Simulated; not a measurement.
## Molecular dynamics of GeNH$_{5}$ (part 1 of 2)

System: GeNH$_{5}$ (Ge(NH2)H3).
Method: RKS BLYP/6-31G*.

The geometry comes from this level: r2SCAN-D4/def2-TZVP. Figures and captions count atoms from 1; the log counts them from 0 in places.

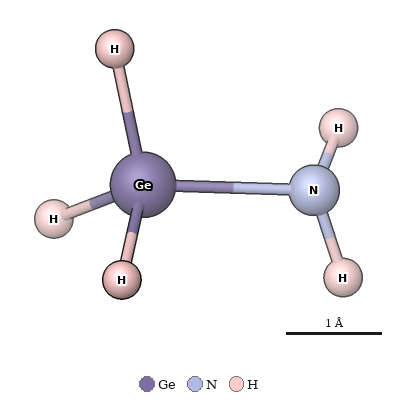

Fig. 1: The starting structure (ball-and-stick view, seen at a tilt). Sticks mark near contacts. Bond lengths as drawn: Ge–H 1.53 to 1.55 Å, Ge–N 1.85 Å and H–N 1.01 Å.

## Input
```yaml
crystal:
  periodic: [false, false, false]
  atoms:
    - {symbol: Ge, position_ang: [0.010748, 0.020134, -0.696073]}
    - {symbol: N, position_ang: [0.129008, 0.240302, 1.134368]}
    - {symbol: H, position_ang: [0.661036, -0.496367, 1.583633]}
    - {symbol: H, position_ang: [-0.778468, 0.276939, 1.584458]}
    - {symbol: H, position_ang: [1.447487, 0.012517, -1.229141]}
    - {symbol: H, position_ang: [-0.770624, 1.224023, -1.233233]}
    - {symbol: H, position_ang: [-0.699177, -1.277546, -1.144013]}
basis:
  gaussian: {orbitals: "6-31G*"}
hamiltonian: {xc: {name: BLYP}}
md: {timestep: 2 fs, n_steps: 20, ensemble: nvt_nose_hoover, temperature: 300, initial_velocities: maxwell_boltzmann, seed: 308}
scf: {omitted_lower_state_checks: [starts]}
```

Run on 2 threads of Intel Xeon @ 2.50GHz, 180 GiB of memory available, shared host.

Launch command:
```bash
dft run in.yaml --threads 2 --pin off --events-out ev --progress --plain --max-ram 4352MiB
```

## The program's output
```
Functional definition: BLYP
  name "BLYP"
  cite "Becke, Phys. Rev. A 38, 3098 (1988) doi:10.1103/PhysRevA.38.3098"
  cite "Lee, Yang & Parr, Phys. Rev. B 37, 785 (1988) doi:10.1103/PhysRevB.37.785"
  parameter beta = 0.0042
  parameter a = 0.04918
  parameter b = 0.132
  parameter c = 0.2533
  parameter d = 0.349
  exchange = b88_x(beta = beta)
  correlation = lyp_c(a = a, b = b, c = c, d = d)
these checks for a lower state are left out or cut short: starts
771 factors; their error is unknown
mean field evaluation 1: about -58074.0818 eV, gradient 6.6e1 eV
mean field evaluation 2: about -58034.4493 eV, gradient 1.3e2 eV
mean field evaluation 4: about -58082.3261 eV, gradient 6.2e0 eV
mean field evaluation 8: about -58082.3891 eV, gradient 2.4e-1 eV
mean field evaluation 16: about -58082.3705 eV, gradient 7.4e-5 eV
mean field -58082.37049766 eV, -2134.4877461443 hartree, gradient 7.4e-5 eV, S^2 0.000000; 0 other end points of the search recorded, 0 dependent functions left out
the calculation of the forces begins
reference -58082.37078175 eV, -2134.4877565845 hartree; 22, 22 occupied and 38, 38 virtual orbitals, 771 factors
md step     0: t =     0.00 fs  T =   300.0 K  F+E_penalty+E_count = -58082.37049766 eV  E_kin = 0.193890 eV  conserved = -58082.17660766 eV  (24 SCF iters)
these checks for a lower state are left out or cut short: starts, cluster_reference, orbital_swaps, neighbouring_geometries, increment
771 factors; their error is unknown
mean field -58082.25741573 eV, -2134.4835904600 hartree, gradient 4.1e-6 eV, S^2 0.000000; 0 other end points of the search recorded, 0 dependent functions left out
[... from here on the field's lines of each further geometry are left out, up to the last ...]
md step     1: t =     2.00 fs  T =   188.7 K  F+E_penalty+E_count = -58082.25741573 eV  E_kin = 0.121947 eV  conserved = -58082.13547313 eV  (28 SCF iters)
md step     2: t =     4.00 fs  T =   220.9 K  F+E_penalty+E_count = -58082.30898718 eV  E_kin = 0.142762 eV  conserved = -58082.16626798 eV  (28 SCF iters)
md step     3: t =     6.00 fs  T =   166.1 K  F+E_penalty+E_count = -58082.25237226 eV  E_kin = 0.107328 eV  conserved = -58082.14515177 eV  (27 SCF iters)
md step     4: t =     8.00 fs  T =   220.3 K  F+E_penalty+E_count = -58082.30657600 eV  E_kin = 0.142400 eV  conserved = -58082.16439029 eV  (26 SCF iters)
md step     5: t =    10.00 fs  T =   142.2 K  F+E_penalty+E_count = -58082.23809240 eV  E_kin = 0.091928 eV  conserved = -58082.14650643 eV  (28 SCF iters)
md step     6: t =    12.00 fs  T =   170.7 K  F+E_penalty+E_count = -58082.27141422 eV  E_kin = 0.110351 eV  conserved = -58082.16155790 eV  (28 SCF iters)
md step     7: t =    14.00 fs  T =   225.7 K  F+E_penalty+E_count = -58082.30212986 eV  E_kin = 0.145873 eV  conserved = -58082.15698771 eV  (27 SCF iters)
md step     8: t =    16.00 fs  T =   238.6 K  F+E_penalty+E_count = -58082.30497023 eV  E_kin = 0.154227 eV  conserved = -58082.15178149 eV  (28 SCF iters)
md step     9: t =    18.00 fs  T =   268.8 K  F+E_penalty+E_count = -58082.34609123 eV  E_kin = 0.173732 eV  conserved = -58082.17376175 eV  (28 SCF iters)
md step    10: t =    20.00 fs  T =   145.2 K  F+E_penalty+E_count = -58082.22333379 eV  E_kin = 0.093821 eV  conserved = -58082.13122772 eV  (28 SCF iters)
md step    11: t =    22.00 fs  T =   215.8 K  F+E_penalty+E_count = -58082.31079516 eV  E_kin = 0.139477 eV  conserved = -58082.17335254 eV  (29 SCF iters)
md step    12: t =    24.00 fs  T =   138.3 K  F+E_penalty+E_count = -58082.23600693 eV  E_kin = 0.089381 eV  conserved = -58082.14900166 eV  (29 SCF iters)
md step    13: t =    26.00 fs  T =   118.3 K  F+E_penalty+E_count = -58082.22884157 eV  E_kin = 0.076465 eV  conserved = -58082.15503555 eV  (28 SCF iters)
md step    14: t =    28.00 fs  T =    96.3 K  F+E_penalty+E_count = -58082.21907815 eV  E_kin = 0.062226 eV  conserved = -58082.15978326 eV  (28 SCF iters)
md step    15: t =    30.00 fs  T =   128.4 K  F+E_penalty+E_count = -58082.22603825 eV  E_kin = 0.083002 eV  conserved = -58082.14629421 eV  (28 SCF iters)
md step    16: t =    32.00 fs  T =   254.1 K  F+E_penalty+E_count = -58082.32883448 eV  E_kin = 0.164232 eV  conserved = -58082.16847366 eV  (28 SCF iters)
md step    17: t =    34.00 fs  T =   174.4 K  F+E_penalty+E_count = -58082.25331193 eV  E_kin = 0.112694 eV  conserved = -58082.14520191 eV  (12 SCF iters)
md step    18: t =    36.00 fs  T =   200.9 K  F+E_penalty+E_count = -58082.28673472 eV  E_kin = 0.129864 eV  conserved = -58082.16212175 eV  (27 SCF iters)
md step    19: t =    38.00 fs  T =   157.3 K  F+E_penalty+E_count = -58082.23913155 eV  E_kin = 0.101639 eV  conserved = -58082.14341622 eV  (29 SCF iters)
the calculation of the forces begins
reference -58082.30061383 eV, -2134.4851779608 hartree; 22, 22 occupied and 38, 38 virtual orbitals, 771 factors
these checks for a lower state are left out or cut short: starts
771 factors; their error is unknown
mean field evaluation 160: about -58082.3226 eV, gradient 1.5e-1 eV
mean field -58082.30032869 eV, -2134.4851674821 hartree, gradient 1.2e-5 eV, S^2 0.000000; 0 other end points of the search recorded, 0 dependent functions left out
the calculation of the forces begins
reference -58082.30061383 eV, -2134.4851779608 hartree; 22, 22 occupied and 38, 38 virtual orbitals, 771 factors
md step    20: t =    40.00 fs  T =   209.3 K  F+E_penalty+E_count = -58082.30032869 eV  E_kin = 0.135292 eV  conserved = -58082.17169802 eV  (11 SCF iters)
```

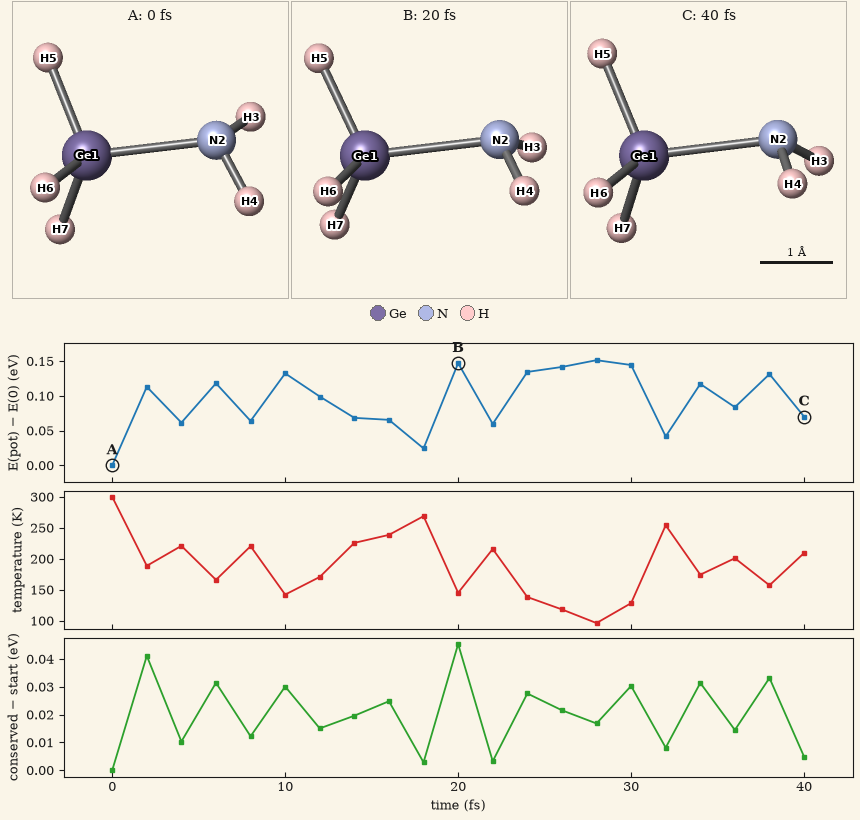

Fig. 2: Frames of the molecular dynamics (ball-and-stick, seen at a tilt) above the curves, on which the letters mark them. The trajectory kept here has 21 frames over 40 fs. The temperature starts at 300 K, ranges from 96 to 300 K and averages 167 K over the second half. The potential energy ends 0.070 eV above its first value. The conserved quantity stays within 0.045 eV. After an unweighted best fit of the last frame on the first, the root-mean-square displacement is 0.28 Å, and H3 has moved furthest (0.48 Å).

```
Total energy: -58082.30061383 eV, -2134.4851779608 hartree
Atom 0 at     0.008497     0.021081    -0.703886 Å, force     0.476089    -0.198997    -0.011145 eV/Å
Atom 1 at     0.170451     0.214857     1.181478 Å, force     0.350286     0.672559    -0.864440 eV/Å
Atom 2 at     0.172020    -0.644238     1.710842 Å, force     0.044436    -0.783541     0.133627 eV/Å
Atom 3 at    -0.679099     0.694770     1.427813 Å, force    -0.717296     0.497303     0.599322 eV/Å
Atom 4 at     1.453328     0.251226    -1.305870 Å, force    -0.384132    -0.119573     0.027849 eV/Å
Atom 5 at    -0.965856     1.125894    -1.268323 Å, force     0.173996    -0.174649     0.227226 eV/Å
Atom 6 at    -0.533827    -1.402742    -1.094472 Å, force     0.056621     0.106896    -0.112440 eV/Å
Dipole moment:    -0.262078    -0.137458     0.063704 e Å
Checks for a lower state left out: starts
```

## Trajectory as extended XYZ (Å, eV, eV/Å), 21 frames, from step=0 to step=20
```
7
Properties=species:S:1:pos:R:3:forces:R:3 step=0 time_fs=0.0 energy=-58082.37050 temperature=300.0
Ge    0.0107    0.0201   -0.6961   -0.0566  -0.0988  -0.1908
N     0.1290    0.2403    1.1344    0.2740   0.5021   0.2686
H     0.6610   -0.4964    1.5836    0.2700  -0.3795   0.2059
H    -0.7785    0.2769    1.5845   -0.4681   0.0168   0.2070
H     1.4475    0.0125   -1.2291    0.3356   0.0007  -0.1470
H    -0.7706    1.2240   -1.2332   -0.1796   0.2849  -0.1471
H    -0.6992   -1.2775   -1.1440   -0.1753  -0.3263  -0.1967
7
Properties=species:S:1:pos:R:3:forces:R:3 step=1 time_fs=2.0 energy=-58082.25742 temperature=188.7
Ge    0.0104    0.0197   -0.6967    0.2820   0.8443  -0.0039
N     0.1345    0.2347    1.1376    0.4558   1.4956  -0.9801
H     0.6104   -0.4748    1.6228    1.0988  -1.5003   0.7849
H    -0.7639    0.3058    1.5394   -1.6477   0.2342   0.7785
H     1.4494    0.0295   -1.2274    0.2957   0.0140  -0.1856
H    -0.8083    1.2277   -1.2453    0.0729  -0.0092   0.0539
H    -0.6785   -1.2364   -1.1276   -0.5576  -1.0786  -0.4477
7
Properties=species:S:1:pos:R:3:forces:R:3 step=2 time_fs=4.0 energy=-58082.30899 temperature=220.9
Ge    0.0102    0.0196   -0.6973    0.3805   0.9572  -0.1651
N     0.1412    0.2332    1.1381   -0.3848   0.2283   1.0002
H     0.6019   -0.5106    1.6920   -0.1393   0.1519  -0.4999
H    -0.8124    0.3436    1.5241    0.3297  -0.0222   0.0429
H     1.4627    0.0471   -1.2328    0.0624   0.0100  -0.1370
H    -0.8431    1.2311   -1.2553    0.2809  -0.2408   0.2178
H    -0.6791   -1.2365   -1.1283   -0.5295  -1.0844  -0.4589
7
Properties=species:S:1:pos:R:3:forces:R:3 step=3 time_fs=6.0 energy=-58082.25237 temperature=166.1
Ge    0.0102    0.0201   -0.6980    0.2053   0.2444  -0.4622
N     0.1468    0.2323    1.1413   -1.0116  -0.3156   1.9748
H     0.5881   -0.5407    1.7421   -0.7324   1.0210  -1.2551
H    -0.8483    0.3806    1.5105    1.4892  -0.2790  -0.2760
H     1.4783    0.0650   -1.2435   -0.2091  -0.0148  -0.0559
H    -0.8673    1.2252   -1.2570    0.3572  -0.3064   0.2822
H    -0.7001   -1.2782   -1.1467   -0.0985  -0.3496  -0.2079
7
Properties=species:S:1:pos:R:3:forces:R:3 step=4 time_fs=8.0 energy=-58082.30658 temperature=220.3
Ge    0.0103    0.0207   -0.6990    0.0840  -0.5648  -0.5481
N     0.1497    0.2305    1.1500   -0.8250   0.2138   0.9402
H     0.5461   -0.5316    1.7442   -0.2820   0.3434  -0.7583
H    -0.8272    0.4069    1.4863    0.7904  -0.1608   0.0564
H     1.4860    0.0824   -1.2563   -0.3720  -0.0449  -0.0003
H    -0.8777    1.2076   -1.2478    0.2784  -0.1853   0.2373
H    -0.7248   -1.3333   -1.1729    0.3262   0.3985   0.0728
7
Properties=species:S:1:pos:R:3:forces:R:3 step=5 time_fs=10.0 energy=-58082.23809 temperature=142.2
Ge    0.0105    0.0211   -0.7002    0.0894  -1.1452  -0.3734
N     0.1503    0.2293    1.1613    0.2120   1.4839  -1.4271
H     0.4934   -0.5094    1.7172    0.7332  -1.5277   0.6728
H    -0.7758    0.4270    1.4642   -1.2975   0.3553   0.7615
H     1.4794    0.0980   -1.2691   -0.3556  -0.0638   0.0063
H    -0.8775    1.1829   -1.2296    0.0682   0.0893   0.1067
H    -0.7370   -1.3731   -1.1964    0.5502   0.8081   0.2532
```

Time and hardware: the run behind this (7 atoms in its input) took 23 s on 2 threads of Intel Xeon at 2.5 GHz. The machine was shared, and the program was a development build.
